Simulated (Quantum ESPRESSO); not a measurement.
# PbF2 (Fluorocronite): functionals and potentials for phonons, part 3 of 4

Aim: how far do the phonons of PbF2 (Fluorocronite) hang on the functional and the potentials?

Quantum ESPRESSO 7.5; DFT LDA, scalar-relativistic, plane waves, PseudoDojo norm-conserving pseudopotentials.

So far, mean static dielectric tensor (ions relaxed, fixed cell): step 6 (zone-centre analysis) 22.3.

The database entry behind the starting cell differs from later determinations by our own check (0.1 to 0.3 % short, probably kX units), so it need not match the best structure at ambient conditions.

### 9. Self-consistent run for the response, PBE, PseudoDojo NC

Level of this step: DFT PBE, scalar-relativistic, plane waves, PseudoDojo norm-conserving pseudopotentials (Quantum ESPRESSO).

scf.in reads:

```
&control
   calculation = 'scf'
   prefix = 'x'
   outdir = './tmp'
   pseudo_dir = './pseudo'
   tprnfor = .true.
   tstress = .true.
/
&system
   ibrav = 0
   nat = 3
   ntyp = 2
   ecutwfc = 84.0
   occupations = 'fixed'
   nbnd = 16
/
&electrons
   conv_thr = 1.0d-12
   mixing_beta = 0.7
   electron_maxstep = 100
/
ATOMIC_SPECIES
 Pb    207.2000  Pb.upf
 F      18.9984  F.upf
CELL_PARAMETERS angstrom
     0.000000000    3.000041139    3.000041139
     3.000041139    0.000000000    3.000041139
     3.000041139    3.000041139    0.000000000
ATOMIC_POSITIONS crystal
 Pb     0.000000000   0.000000000   0.000000000
 F      0.250000000   0.250000000   0.250000000
 F      0.750000000   0.750000000   0.750000000
K_POINTS automatic
 6 6 6 0 0 0
```

The run is started by

```
OMP_NUM_THREADS=1 mpirun -n 4 pw.x -nk 4 -in scf.in > scf.out
```

What it wrote:

```text
[banners, grids, parts of the stress and lines that vanish by symmetry left out]
[banner, memory and clock lines left out]
Program PWSCF v.7.5

[...]
kinetic-energy cutoff     =      84.0000  Ry
     charge density cutoff     =     336.0000  Ry
     scf convergence threshold =      1.0E-12
[...]
Exchange-correlation= PBE
                           (   1   4   3   4   0   0   0)
[...]
48 Sym. Ops., with inversion, found
[...]
number of k points=    16
[...]
End of self-consistent calculation
[...]
highest occupied, lowest unoccupied level (ev):     4.7043    9.1466
!    total energy              =    -239.56846056 Ry
[...]
convergence has been achieved in  14 iterations
[...]
atom    1 type  1   force =     0.00000000   -0.00000000   -0.00000000
     atom    2 type  2   force =     0.00000000    0.00000000    0.00000000
     atom    3 type  2   force =    -0.00000000    0.00000000    0.00000000
     Total force =     0.000000     Total SCF correction =     0.000000
[...]
total   stress  (Ry/bohr**3)                   (kbar)     P=       -0.04
[...]
XML data file, charge density, pseudopotentials, collected wavefunctions
```

Wall time 11 s (4 MPI ranks of Intel Xeon at 2.70GHz, shared host).

Read from the output:

```yaml
pressure: -0.004 GPa
```

### 10. Linear response at Γ, PBE, PseudoDojo NC

It starts from a fresh copy of the ground state of step 9.

ph.in reads:

```
phonons
&inputph
   prefix = 'x'
   outdir = './tmp'
   fildyn = 'g.dyn'
   tr2_ph = 1.0d-18
   epsil = .true.
/
0.000000000000 0.000000000000 0.000000000000
```

The run is started by

```
OMP_NUM_THREADS=1 mpirun -n 4 ph.x -nk 4 -in ph.in > ph.out
```

What it wrote:

```text
[banners, grids, parts of the stress and lines that vanish by symmetry left out]
[banner, memory and clock lines left out]
Program PHONON v.7.5

[...]
Exchange-correlation= PBE
                           (   1   4   3   4   0   0   0)
[...]
kinetic-energy cut-off    =      84.0000  Ry
     charge density cut-off    =     336.0000  Ry
     convergence threshold     =      1.0E-18
[...]
Exchange-correlation= PBE
                           (   1   4   3   4   0   0   0)
[...]
q = (   0.0000000   0.0000000   0.0000000 )
     49 Sym.Ops. (with q -> -q+G )
     G cutoff =  547.0937  (  38013 G-vectors)     FFT grid: ( 48, 48, 48)
     number of k points=    16
[...]
Mode symmetry, O_h (m-3m)  point group:
[...]
Dielectric constant
[...]
End of electric fields calculation
          Dielectric constant in cartesian axis
          (       3.271594471      -0.000000000      -0.000000000 )
[...]
Effective charges Sum: Mean:        0.00109
[...]
Effective charges (d Force / dE) in cartesian axis with asr applied:
           atom    1  Pb    Mean Z*:        3.14846
[...]
atom    2  F     Mean Z*:       -1.57423
[...]
atom    3  F     Mean Z*:       -1.57423
[...]
q = (    0.000000000   0.000000000   0.000000000 )
[...]
freq (    1) =      -0.026700 [THz] =      -0.890621 [cm-1]
     freq (    2) =      -0.026700 [THz] =      -0.890621 [cm-1]
     freq (    3) =      -0.026700 [THz] =      -0.890621 [cm-1]
     freq (    4) =       3.012189 [THz] =     100.475816 [cm-1]
     freq (    5) =       3.012189 [THz] =     100.475816 [cm-1]
     freq (    6) =       3.012189 [THz] =     100.475816 [cm-1]
     freq (    7) =       7.143918 [THz] =     238.295453 [cm-1]
     freq (    8) =       7.143918 [THz] =     238.295453 [cm-1]
     freq (    9) =       7.143918 [THz] =     238.295453 [cm-1]
[...]
Mode symmetry, O_h (m-3m)  point group:
     freq (   1-   3) =         -0.9  [cm-1]   --> T_1u G_15  G_4- I
     freq (   4-   6) =        100.5  [cm-1]   --> T_1u G_15  G_4- I
     freq (   7-   9) =        238.3  [cm-1]   --> T_2g G_25' G_5+ R
```

It took 3.6 min on 4 MPI ranks; 14 min of CPU time.

Read from the output:

```yaml
miss_of_the_charge_sum_rule: 0.001090 e
largest_acoustic_frequency_at_the_zone_centre_before_the_sum_rule: -0.89 cm⁻¹
highest_optical_zone_centre_mode_no_lo_to_term: 238.3 cm⁻¹
lowest_optical_zone_centre_mode: 100.5 cm⁻¹
mean_high_frequency_dielectric_constant: 3.272
largest_born_charge_in_size_third_of_the_trace: 3.149 e
```

Born charge (rows field, columns displacement), before the sum rule (e), principal values of the symmetric part by kind of site:

```tsv
atom	atoms with these values	low	middle	high	mean
Pb1	1	3.15	3.15	3.15	3.15
F2	2	-1.57	-1.57	-1.57	-1.57
```

In full for Pb1:

```
3.15 0.00 0.00
0.00 3.15 0.00
0.00 0.00 3.15
```

The acoustic modes at Γ come out as far as 0.9 cm⁻¹ from zero, where they should vanish, a small numerical error; the Born charges miss their sum rule by 0.0011 e, which is good.

### 11. Modes with the sum rule, PBE, PseudoDojo NC

dynmat.in reads:

```
&input
   fildyn = 'g.dyn'
   asr = 'simple'
   fileig = 'dynmat.eig'
   lperm = .true.
/
```

The run is started by

```
dynmat.x -in dynmat.in > dynmat.out
```

What it wrote:

```text
[banners, grids, parts of the stress and lines that vanish by symmetry left out]
[banner, memory and clock lines left out]
Program DYNMAT v.7.5

     Reading Dynamical Matrix from file g.dyn
     ...Force constants read
     ...epsilon and Z* read
     A direction for q was not specified:TO-LO splitting will be absent

     Polarizability (A^3 units)
     multiply by 0.569088 for Clausius-Mossotti correction
         9.761860   -0.000000   -0.000000
        -0.000000    9.761860    0.000000
[...]
IR activities are in (D/A)^2/amu units

# mode   [cm-1]    [THz]      IR
    1      0.00    0.0000    0.0000
    2      0.00    0.0000    0.0000
[...]
8    238.29    7.1437    0.0000
    9    238.29    7.1437    0.0000

Electronic dielectric permittivity tensor (relative, adimensional)
[...]
... with zone-center polar mode contributions
[...]
0.000000   31.145483    0.000000
         0.000000    0.000000   31.145483

[end of the log left out, with the tail of the file of modes that dynmat.x writes under the same name]
```

Elapsed: 0.68 s, on 1 thread.

Read from the output:

| Item | Value |
| --- | --- |
| mean static dielectric constant | 31.15 |

Unit eigenvectors of the mass-weighted matrix after the sum rule; no LO-TO term. Modes at Γ, with each element's share of the kinetic energy:

```tsv
mode	frequency (cm⁻¹)	symmetry	Pb %	F %
1	0.0	acoustic	85	15
2	0.0	acoustic	85	15
3	0.0	acoustic	85	15
4	100.5	T1u	15	85
5	100.5	T1u	15	85
6	100.5	T1u	15	85
7	238.3	T2g	0	100
8	238.3	T2g	0	100
9	238.3	T2g	0	100
```

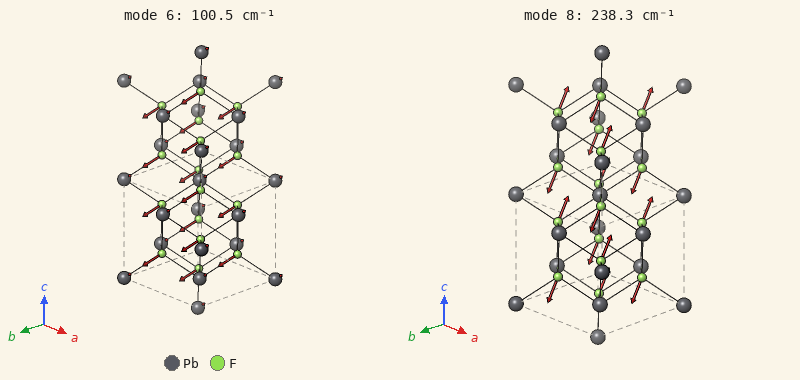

Displacement patterns of modes 6 and 8 at Γ; arrows are exaggerated. 1×1×2 conventional cells are drawn. Some periodic images of atoms are drawn too.

With PBE and PseudoDojo NC the highest optical mode lies at 238 cm⁻¹, -9.0 % from the first level, in a cell 10.1 % larger.

### 12. Check by a frozen phonon, PBE, PseudoDojo NC

The atoms are moved along one mode, by 0.015 Å at most in any Cartesian component, and the restoring forces give its frequency without the response code: a check of the response kernel of this functional.

frozen.in reads:

```
&control
   calculation = 'scf'
   prefix = 'x'
   outdir = './tmp'
   pseudo_dir = './pseudo'
   tprnfor = .true.
/
&system
   ibrav = 0
   nat = 3
   ntyp = 2
   ecutwfc = 84.0
   occupations = 'fixed'
   nbnd = 16
/
&electrons
   conv_thr = 1.0d-11
   mixing_beta = 0.7
   electron_maxstep = 100
/
ATOMIC_SPECIES
 Pb    207.2000  Pb.upf
 F      18.9984  F.upf
CELL_PARAMETERS angstrom
     0.000000000    3.000041139    3.000041139
     3.000041139    0.000000000    3.000041139
     3.000041139    3.000041139    0.000000000
ATOMIC_POSITIONS crystal
 Pb     0.000000000   0.000000000   0.000000000
 F      0.253960463   0.248963808   0.251039468
 F      0.746039537   0.751036192   0.748960532
K_POINTS automatic
 6 6 6 0 0 0
```

The run is started by

```
OMP_NUM_THREADS=1 mpirun -n 4 pw.x -nk 4 -in frozen.in > frozen.out
```

What it wrote:

```text
[banner, memory and clock lines left out]
Program PWSCF v.7.5

     Message from routine setup:
     using ibrav=0 with symmetry is DISCOURAGED, use correct ibrav instead

     G-vector sticks info

     bravais-lattice index     =            0
     lattice parameter (alat)  =       8.0175  a.u.
     unit-cell volume          =     364.4251 (a.u.)^3
     number of atoms/cell      =            3
     number of atomic types    =            2
     number of electrons       =        28.00
     number of Kohn-Sham states=           16
     kinetic-energy cutoff     =      84.0000  Ry
     charge density cutoff     =     336.0000  Ry
     scf convergence threshold =      1.0E-11
     mixing beta               =       0.7000
     number of iterations used =            8  plain     mixing
     Exchange-correlation= PBE
                           (   1   4   3   4   0   0   0)

     celldm(1)=   8.017539  celldm(2)=   0.000000  celldm(3)=   0.000000
     celldm(4)=   0.000000  celldm(5)=   0.000000  celldm(6)=   0.000000

     crystal axes: (cart. coord. in units of alat)
               a(1) = (   0.000000   0.707107   0.707107 )
               a(2) = (   0.707107   0.000000   0.707107 )
               a(3) = (   0.707107   0.707107   0.000000 )

     reciprocal axes: (cart. coord. in units 2 pi/alat)
               b(1) = ( -0.707107  0.707107  0.707107 )
               b(2) = (  0.707107 -0.707107  0.707107 )
               b(3) = (  0.707107  0.707107 -0.707107 )

     PseudoPot. # 1 for Pb read from file:
     ./pseudo/Pb.upf
     Pseudo is Norm-conserving + core correction, Zval = 14.0
     Using radial grid of 1678 points,  6 beta functions with:
                l(1) =   0
                l(2) =   0
                l(3) =   1
                l(4) =   1
                l(5) =   2
                l(6) =   2

     PseudoPot. # 2 for F  read from file:
     ./pseudo/F.upf
     Pseudo is Norm-conserving + core correction, Zval =  7.0
     Using radial grid of  832 points,  5 beta functions with:
                l(1) =   0
                l(2) =   0
                l(3) =   1
                l(4) =   1
                l(5) =   2

     atomic species   valence    mass     pseudopotential
     Pb               14.00   207.20000     Pb( 1.00)
     F                 7.00    18.99840     F ( 1.00)

      2 Sym. Ops., with inversion, found

   Cartesian axes

     site n.     atom                  positions (alat units)
         1        Pb     tau(   1) = (   0.0000000   0.0000000   0.0000000  )
         2        F      tau(   2) = (   0.3535557   0.3570889   0.3556212  )
         3        F      tau(   3) = (   1.0606579   1.0571247   1.0585924  )

     number of k points=   112

     Number of k-points >= 100: set verbosity='high' to print them.

     Dense  grid:    38013 G-vectors     FFT dimensions: (  48,  48,  48)

     Initial potential from superposition of free atoms

     starting charge      27.9978, renormalised to      28.0000
     Starting wfcs are   17 randomized atomic wfcs

     per-process dynamical memory:    63.6 Mb

     Self-consistent Calculation

     iteration #  1     ecut=    84.00 Ry     beta= 0.70
     Davidson diagonalization with overlap
     ethr =  1.00E-02,  avg # of iterations =  2.0

     total energy              =    -239.32022149 Ry
     estimated scf accuracy    <       0.50789409 Ry

     iteration #  2     ecut=    84.00 Ry     beta= 0.70
     Davidson diagonalization with overlap
     ethr =  1.81E-03,  avg # of iterations =  3.0

     total energy              =    -239.42599710 Ry
     estimated scf accuracy    <       0.70262547 Ry

     iteration #  3     ecut=    84.00 Ry     beta= 0.70
     Davidson diagonalization with overlap
     ethr =  1.81E-03,  avg # of iterations =  2.0

     total energy              =    -239.56730915 Ry
     estimated scf accuracy    <       0.00319703 Ry

     iteration #  4     ecut=    84.00 Ry     beta= 0.70
     Davidson diagonalization with overlap
     ethr =  1.14E-05,  avg # of iterations =  4.0

     total energy              =    -239.56841931 Ry
     estimated scf accuracy    <       0.00097856 Ry

     iteration #  5     ecut=    84.00 Ry     beta= 0.70
     Davidson diagonalization with overlap
     ethr =  3.49E-06,  avg # of iterations =  1.1

     total energy              =    -239.56829506 Ry
     estimated scf accuracy    <       0.00026056 Ry

     iteration #  6     ecut=    84.00 Ry     beta= 0.70
     Davidson diagonalization with overlap
     ethr =  9.31E-07,  avg # of iterations =  2.1

     total energy              =    -239.56837240 Ry
     estimated scf accuracy    <       0.00003398 Ry

     iteration #  7     ecut=    84.00 Ry     beta= 0.70
     Davidson diagonalization with overlap
     ethr =  1.21E-07,  avg # of iterations =  1.0

     total energy              =    -239.56837006 Ry
     estimated scf accuracy    <       0.00000825 Ry

     iteration #  8     ecut=    84.00 Ry     beta= 0.70
     Davidson diagonalization with overlap
     ethr =  2.95E-08,  avg # of iterations =  2.7

     total energy              =    -239.56837246 Ry
     estimated scf accuracy    <       0.00000036 Ry

     iteration #  9     ecut=    84.00 Ry     beta= 0.70
     Davidson diagonalization with overlap
     ethr =  1.28E-09,  avg # of iterations =  2.0

     total energy              =    -239.56837251 Ry
     estimated scf accuracy    <       0.00000001 Ry

     iteration # 10     ecut=    84.00 Ry     beta= 0.70
     Davidson diagonalization with overlap
     ethr =  4.60E-11,  avg # of iterations =  3.1

     total energy              =    -239.56837251 Ry
     estimated scf accuracy    <          2.8E-11 Ry

     iteration # 11     ecut=    84.00 Ry     beta= 0.70
     Davidson diagonalization with overlap
     ethr =  1.00E-13,  avg # of iterations =  4.7

     End of self-consistent calculation

     Number of k-points >= 100: set verbosity='high' to print the bands.

     highest occupied, lowest unoccupied level (ev):     4.7414    9.1449

!    total energy              =    -239.56837251 Ry
     estimated scf accuracy    <          1.8E-12 Ry

     The total energy is the sum of the following terms:
     one-electron contribution =     -81.01817252 Ry
     hartree contribution      =      59.61122563 Ry
     xc contribution           =     -62.14033162 Ry
     ewald contribution        =    -156.02109400 Ry

     convergence has been achieved in  11 iterations

     Forces acting on atoms (cartesian axes, Ry/au):

     atom    1 type  1   force =     0.00000000    0.00000000    0.00000000
     atom    2 type  2   force =     0.00004446   -0.00231533   -0.00135358
     atom    3 type  2   force =    -0.00004446    0.00231533    0.00135358

     Total force =     0.003793     Total SCF correction =     0.000000

     XML data file, charge density, pseudopotentials, collected wavefunctions
```

It took 35 s on 4 MPI ranks; 2.3 min of CPU time.

Numbers from this step:

```
gap on the k-mesh              : 4.404 eV
frequency from the forces      : 238.3 cm⁻¹
frequency from linear response : 238.3 cm⁻¹
```

The forces give 238.3 cm⁻¹ against 238.3 cm⁻¹ from linear response after the sum rule.

### 13. Check by a frozen phonon, PBE, PseudoDojo NC

The atoms are moved along one mode, by 0.015 Å at most in any Cartesian component, and the restoring forces give its frequency without the response code: a check of the response kernel of this functional.

frozen.in, as its differences from that of step 12:

```diff
@@ -28,5 +28,5 @@
 ATOMIC_POSITIONS crystal
- Pb     0.000000000   0.000000000   0.000000000
- F      0.253960463   0.248963808   0.251039468
- F      0.746039537   0.751036192   0.748960532
+ Pb    -0.000595216  -0.000321742   0.000304390
+ F      0.253245315   0.251754617   0.248340620
+ F      0.753245315   0.751754617   0.748340620
 K_POINTS automatic
```

What it wrote:

```text
[banners, grids, parts of the stress and lines that vanish by symmetry left out]
[banner, memory and clock lines left out]
Program PWSCF v.7.5

[...]
kinetic-energy cutoff     =      84.0000  Ry
     charge density cutoff     =     336.0000  Ry
     scf convergence threshold =      1.0E-11
[...]
Exchange-correlation= PBE
                           (   1   4   3   4   0   0   0)
[...]
number of k points=   112
[...]
End of self-consistent calculation
[...]
highest occupied, lowest unoccupied level (ev):     4.7044    9.1466
!    total energy              =    -239.56844536 Ry
[...]
convergence has been achieved in  14 iterations
[...]
atom    1 type  1   force =     0.00001545    0.00026173    0.00082389
     atom    2 type  2   force =     0.00000411   -0.00013015   -0.00041171
     atom    3 type  2   force =    -0.00001956   -0.00013158   -0.00041217
     Total force =     0.001059     Total SCF correction =     0.000001

     XML data file, charge density, pseudopotentials, collected wavefunctions
```

Wall time 45 s (4 MPI ranks); 2.9 min of CPU time.

Numbers from this step:

```
gap on the k-mesh              : 4.442 eV
frequency from the forces      : 100.5 cm⁻¹
frequency from linear response : 100.5 cm⁻¹
```

The forces give 100.5 cm⁻¹ against 100.5 cm⁻¹ from linear response after the sum rule.

### 14. Modes along a direction of q (0 0 1)

dynmat.in reads:

```
&input
   fildyn = 'g.dyn'
   asr = 'simple'
   fileig = 'dynmat.eig'
   q(1) = 0.0
   q(2) = 0.0
   q(3) = 1.0
/
```

The run is started by

```
dynmat.x -in dynmat.in > dynmat.out
```

What it wrote:

```text
[banners, grids, parts of the stress and lines that vanish by symmetry left out]
[banner, memory and clock lines left out]
Program DYNMAT v.7.5

     Reading Dynamical Matrix from file g.dyn
     ...Force constants read
     ...epsilon and Z* read

     Polarizability (A^3 units)
     multiply by 0.569088 for Clausius-Mossotti correction
         9.761860   -0.000000   -0.000000
        -0.000000    9.761860    0.000000
        -0.000000   -0.000000    9.761860

     IR activities are in (D/A)^2/amu units

# mode   [cm-1]    [THz]      IR
    1     -0.00   -0.0000    0.0000
    2      0.00    0.0000    0.0000
[...]
8    238.29    7.1437    0.0000
    9    309.96    9.2925    7.1227

[end of the log left out, with the tail of the file of modes that dynmat.x writes under the same name]
```

Run time: 0.66 s. Hardware: 1 thread.

This step gave:

```
highest mode moved by the LO-TO term : 310.0 cm⁻¹
```

Zone-centre frequencies as printed; negative means imaginary. Modes:

```tsv
mode	frequency (cm⁻¹)
1	0
2	0
3	0
4	100.5
5	100.5
6	238.3
7	238.3
8	238.3
9	310
```

The field moves one mode, from 100 to 310 cm⁻¹; the others stay.

(Continued in part 4 of 4.)

[Host names and launcher messages were left out of these logs when they were recorded.]

[Logs are printed without paths, hosts, clocks, repeated set-up lines and the standing remarks that a program may print on its own settings, such as how far it seeks lower states.]

[Hosts, paths, dates, database ids (printed as entryN), source tags and the programs' standing remarks are cut or masked in the printed files.]
